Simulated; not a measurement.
# Relaxation around N on the O site in Al₂O₃

N on the O site in Al₂O₃, a crystal with space group R3̄c: charge state +1, in a supercell of 80 atoms. The atoms were relaxed with PBE.

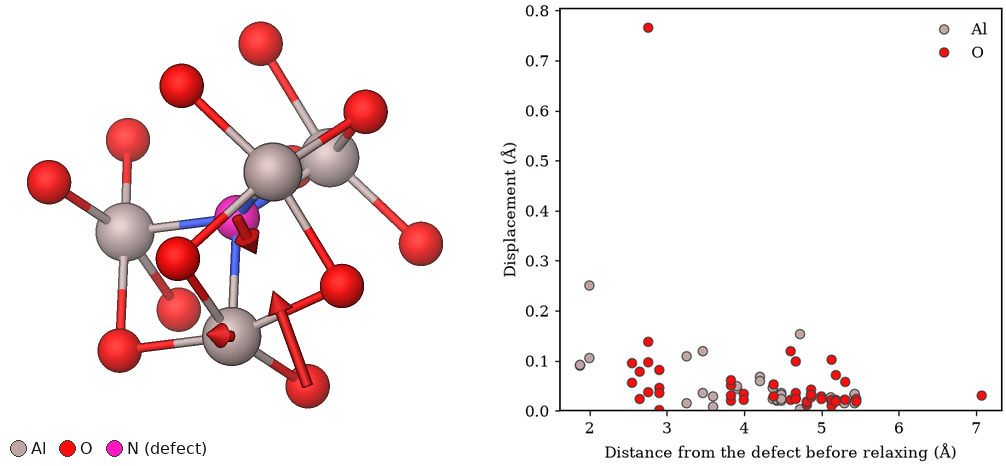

Left: the surroundings of the defect before relaxing, with arrows 2 times as long as the displacements. Right: how far each other atom moves.

The nearest neighbours of the N atom are four Al. Their distance from it grows from 1.93 to 2.04 Å on average. Most of their motion is sideways. One O from farther out comes as near as that, 1.67 Å away. N itself leaves the site's centre by 0.36 Å. The largest displacement of another atom is 0.77 Å; beyond 4.8 Å, half the shortest distance between a defect and its periodic image, no atom moves by more than 0.11 Å.

Cost of the run (relaxation of atoms, PBE, Al32NO47, 80 atoms, charge +1, k-mesh 1×1×1, cutoff 420 eV): 2.3 min of wall time on 4 threads of Arm Neoverse V1, shared host.
